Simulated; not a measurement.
Sr2RuN2: single-point calculation

Sr2RuN2 (5 atoms in the cell), computed with DFT PBE, scalar-relativistic, plane waves, PAW, no spin polarisation.

The structure derives from a Materials Project entry. Figures and captions count atoms from 1; the log counts them from 0 in places.

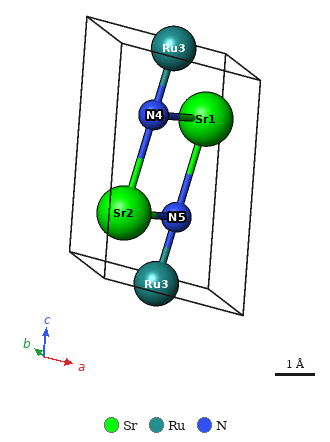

The structure (ball-and-stick view of the cell of the calculation, seen slightly off an axis; atoms are numbered from 1 in the order of the input). An atom can appear more than once, as a periodic image.

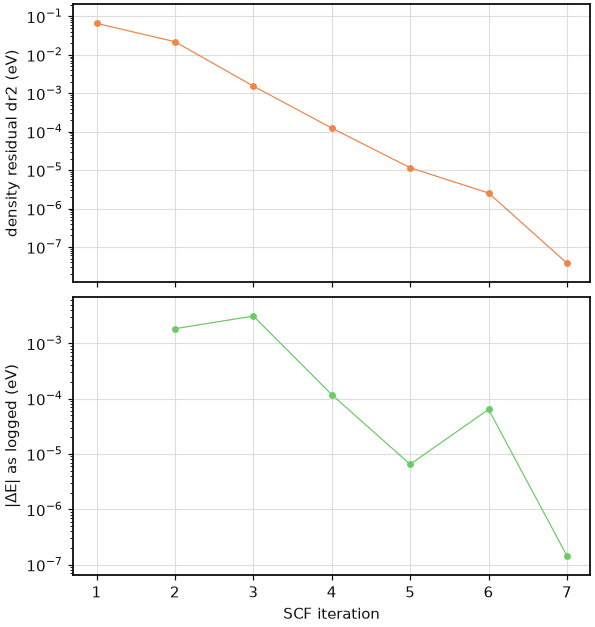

Convergence of the self-consistent field: density residual dr2 and size of the energy change against the SCF iteration. The residual falls at every step.

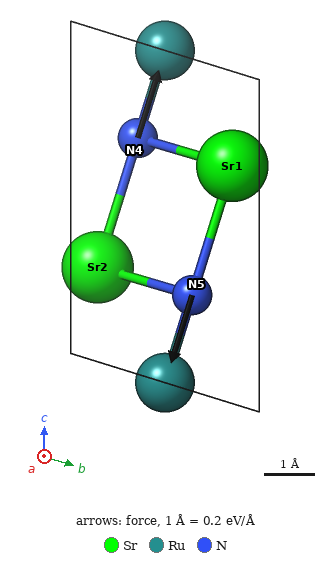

Forces on the atoms as black arrows (ball-and-stick view of the cell of the calculation, along the a axis; atoms are numbered from 1 in the order of the input); the smallest are left out. The largest act on N4, N5 (0.29 eV/Å). The geometry is not a stationary point of this energy.

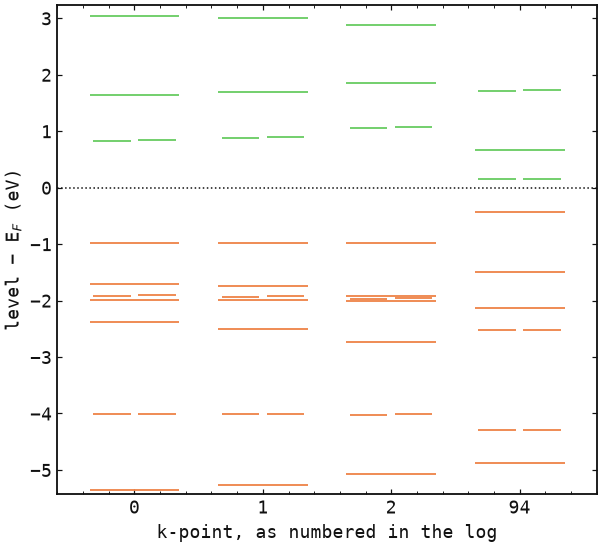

Kohn–Sham levels near the Fermi level (dotted) at the few k-points that the log prints; levels within 0.02 eV of each other stand side by side. The system is metallic on the full mesh.

The input and output of the run follow.

Input:
```yaml
crystal:
  lattice:
    - [3.925183, 0.0, 0.0]
    - [0.0, -3.943531, 0.0]
    - [-1.9625915, 1.9717655, -6.350307]
  atoms:
    - { symbol: Sr, position: [0.857752, 0.857752, 0.715504] }
    - { symbol: Sr, position: [0.142248, 0.142248, 0.284496] }
    - { symbol: Ru, position: [0.5, 0.5, 0.0] }
    - { symbol: "N", position: [0.3555, 0.3555, 0.711] }
    - { symbol: "N", position: [0.6445, 0.6445, 0.289] }
basis:
  ecutwfc: 420
  fft_grid_basis: typed
kpoints:
  mp_grid: { grid: [8, 8, 8] }
hamiltonian:
  xc: pbe
  pseudopotentials: { kind: paw }
scf:
  occupations: { method: gaussian, width: 0.05 }
output:
  forces: true
  stress: true
  eigenvalues: true
  bader: true
  write_density: true
  volumetric_format: npy
  elf: true
```

Launch command:
```bash
dft run input.yaml --threads 2 --pin off --max-ram 4096MiB --backend cpu --events-out ev --progress --plain --runs-dir out
```

What the program printed:
```
Engine: dft, aarch64-unknown-linux-gnu
Pseudopotentials: kind: paw
Pseudopotential: Sr, paw, valence charge 10, recommended cutoff 420 eV (normal), Sr.paw
Pseudopotential: Ru, paw, valence charge 16, recommended cutoff 420 eV (normal), Ru.paw
Pseudopotential: N, paw, valence charge 5, recommended cutoff 420 eV (normal), N.paw
Functional definition: PBE
  parameter kappa = 0.804
  parameter beta = 0.06672455060314922
  exchange = pbe_x(kappa = kappa, mu = beta*pi^2/3)
  correlation = pbe_c(beta = beta)
Crystal: 5 atoms, lattice volume = 98.297 Å³
Basis set: ecut = 420 eV, 1913 PW (Γ), exchange–correlation on 54×54×96 points (8 copies of the dense FFT grid, shifted against one another)
Bands: 28, of which v1, the nominal top of the filled ones, is band 23 counted from 1 (22 counted from 0)
Symmetry: 8 space group operations
Space group: Immm (ITA 71), of the structure as read, at distance tolerance 4.6e-5 Å
k-points: 95 of 512
Non-local potential: Sr, projectors of the file, l = 0: 3, l = 1: 2, l = 2: 2
Non-local potential: Ru, projectors of the file, l = 0: 3, l = 1: 2, l = 2: 2, l = 3: 1
Non-local potential: N, projectors of the file, l = 0: 2, l = 1: 2, l = 2: 1
PAW form: soft (Blöchl's): semilocal exchange-correlation on the pseudo side does not see the compensation charge
PAW one-centre angular grid: Sr, 110 points (default); XC on 64 Gauss nodes
PAW one-centre angular grid: Ru, 590 points (default); XC on 64 Gauss nodes
PAW one-centre angular grid: N, 110 points (default); XC on 64 Gauss nodes
Initial density: superposition of atomic densities (neutral atoms: chi_scale 0, normalization atom), corrected by the library's trained network
Initial wavefunctions: pseudopotential atomic-orbital guess
Functional: x = pbe(κ = 0.804, μ = 0.2195149727645171), c = pbe(β = 0.06672455060314922)
SCF iter   1: F=—  HF=-13737.419764 eV  |F-HF|=—  |Δ(HF+E_count)|=         —  Δρ=8.00e-3  dr2=6.57e-2  ethr=1.77e-3  ⟨swp⟩=7.9  Hψ=13955  notcnv=0
preconditioner: auto → Kerker (q_TF=auto, 2.404 Å⁻¹)  [metal: Δε(μ)=0.057 eV  Ē_g=11.252 eV  σ=0.050 eV  W_gap=0.50  n_scr=24 (ndim 8)  ℏωp=21.8 eV  f_vac=0.000  D(μ)=0.65/eV (n_scr^D=2)]
SCF iter   2: F=—  HF=-13737.417929 eV  |F-HF|=—  |Δ(HF+E_count)|=   1.83e-3  Δρ=4.54e-3  dr2=2.19e-2  ethr=1.43e-4  ⟨swp⟩=1.3  Hψ=3484  notcnv=0  defer=9
preconditioner: auto → Resta (q_TF=auto, 2.404 Å⁻¹)  ε∞=4.8  [insulator: Δε(μ)=0.067 eV  Ē_g=11.260 eV  σ=0.050 eV  W_gap=0.59  n_scr=24 (ndim 8)  ℏωp=21.8 eV  f_vac=0.000  D(μ)=0.66/eV (n_scr^D=2)  ε∞_Penn≈4.8]
SCF iter   3: F=—  HF=-13737.414826 eV  |F-HF|=—  |Δ(HF+E_count)|=   3.10e-3  Δρ=8.02e-4  dr2=1.53e-3  ethr=4.77e-5  ⟨swp⟩=2.4  Hψ=3722  notcnv=0  defer=9
SCF iter   4: F=—  HF=-13737.414708 eV  |F-HF|=—  |Δ(HF+E_count)|=   1.18e-4  Δρ=3.42e-4  dr2=1.24e-4  ethr=3.33e-6  ⟨swp⟩=2.1  Hψ=3156  notcnv=0  defer=9
SCF iter   5: F=—  HF=-13737.414715 eV  |F-HF|=—  |Δ(HF+E_count)|=   6.50e-6  Δρ=1.15e-4  dr2=1.15e-5  ethr=2.70e-7  ⟨swp⟩=2.4  Hψ=4079  notcnv=0  defer=9
SCF iter   6: F=—  HF=-13737.414651 eV  |F-HF|=—  |Δ(HF+E_count)|=   6.38e-5  Δρ=4.00e-5  dr2=2.53e-6  ethr=2.50e-8  ⟨swp⟩=2.1  Hψ=3966  notcnv=0  defer=15
SCF iter   7: F=-13737.414651 eV  HF=-13737.414651 eV  |F-HF|=6.80e-10  |Δ(HF+E_count)|=   1.44e-7  Δρ=5.47e-6  dr2=3.79e-8  ethr=2.17e-10  ⟨swp⟩=9.3  Hψ=14504  notcnv=0
SCF 1 converged in 7 iterations: F = -13737.414651 eV  dr2 = 3.79e-8
  greatest PAW one-centre occupation: 0.998 electrons in one spin orbital (limit 2), on the Ru atom at site 2 (counted from 0), in its partial waves of l = 0
SCF converged after 7 iterations
Free energy (F): -13737.414651 eV
Harris-Foulkes:  -13737.414651 eV  (|F-HF|=6.80e-10)
Internal energy: -13737.413861 eV  (E = F + TS)
E sigma→0 (E₀):  -13737.414256 eV
Entropy (-TS):   -0.000790 eV (-0.158 meV/atom)
Fermi energy:    10.068671 eV
--- Per-component energies (eV) ---
  E_band       = -388.046838
  E_kinetic    = 1259.401811
  E_local      = -3955.349720  (includes V_loc(G=0)·N_el)
  E_nonlocal   = 838.473830
  E_hartree    = 1261.431308
  E_xc         = -655.992279
  E_vxc        = -713.982899  (∫ρ·V_xc dr)
  E_paw        = -9103.094586  (= ΣΔE_a)
  E_vpaw       = -339.446391  (= ΣTr[D̂ρ^β])
  E_aug_tail   = 0.000014  (compensation charges beyond the density's cutoff)
  E_ewald      = -3382.284239
  E_smearing   = -0.000790  (= −TS)
  E_closure    = -0.000000  (closes the sum)
  Σ components = -13737.414651   (vs F -13737.414651, Δ=0.00e0)
--- Forces (eV/Å), atoms counted from 1 ---
  atom   1  Sr     0.00000000     0.00000000    -0.01855228
  atom   2  Sr     0.00000000     0.00000000     0.01855228
  atom   3  Ru    -0.00000000     0.00000000     0.00000000
  atom   4  N      0.00000000     0.00000000    -0.28708842
  atom   5  N      0.00000000     0.00000000     0.28708842
  max |Σ_I F_I| component: 1.26e-29 eV/Å
--- Stress (GPa, compression-positive) ---
       -0.455637       0.000000       0.000000
        0.000000      -0.692159       0.000000
        0.000000       0.000000      -2.258718
  P = ⅓ Tr σ = -1.1355 GPa (-11.355 kbar)
--- Band table (eV; the first three rows and the last of 95) ---
  k-point 0: bands = ["-62.7923", "-33.7208", "-32.3483", "-32.3476", "-24.8230", "-24.7649", "-7.2224", "-6.8142", "-6.8114", "-6.7320", "-6.7308", "-6.6966", "-4.3228", "-3.0738", "4.7176", "6.0563", "6.0669", "7.6831", "8.0823", "8.1502", "8.1649", "8.3671", "9.0811", "10.8935", "10.9120", "11.7120", "13.1038", "13.5872"]
  k-point 1: bands = ["-62.7923", "-33.7208", "-32.3483", "-32.3476", "-24.8209", "-24.7670", "-7.2032", "-6.8179", "-6.8151", "-6.7281", "-6.7268", "-6.7226", "-4.3037", "-3.0911", "4.7983", "6.0543", "6.0650", "7.5589", "8.0755", "8.1344", "8.1493", "8.3205", "9.0819", "10.9569", "10.9745", "11.7688", "13.0796", "13.5275"]
  k-point 2: bands = ["-62.7923", "-33.7208", "-32.3483", "-32.3477", "-24.8152", "-24.7728", "-7.1496", "-6.8258", "-6.8230", "-6.7907", "-6.7198", "-6.7185", "-4.2637", "-3.1275", "4.9961", "6.0499", "6.0605", "7.3295", "8.0594", "8.0974", "8.1128", "8.1504", "9.0837", "11.1258", "11.1407", "11.9242", "12.9523", "13.3628"]
  k-point 94: bands = ["-62.7919", "-33.7196", "-32.3541", "-32.3539", "-24.7719", "-24.7518", "-7.0994", "-7.0978", "-7.0279", "-6.9338", "-6.9323", "-6.7866", "-4.1913", "-3.0372", "5.1949", "5.7789", "5.7831", "7.5395", "7.5473", "7.9427", "8.5695", "9.6389", "10.2230", "10.2292", "10.7357", "11.7874", "11.7987", "14.5917"]
--- Bader charges: 5 sites ---
  site symbol  charge [e]  shift [e]
     0     Sr      1.4079     0.0000
     1     Sr      1.4079     0.0000
     2     Ru      0.0705     0.0033
     3      N     -1.4432     0.0016
     4      N     -1.4431     0.0016
  estimated error of the sums over rays = 4.0e-4 e
```

Key numbers:

```tsv
quantity	value
outcome	converged
space group (tolerance 0.01 Å)	Immm (71)
electrons treated	46
free energy	−13737.4147 eV
Fermi energy	10.069 eV
gap on the k-point mesh	none (metallic)
pressure	−1.14 GPa
largest force (length of the vector)	0.287 eV/Å
hardware	2 threads of Arm Neoverse V1, 112 GiB of memory available, shared host
wall time	29 s (CPU time 57 s)
peak memory	0.49 GiB
```
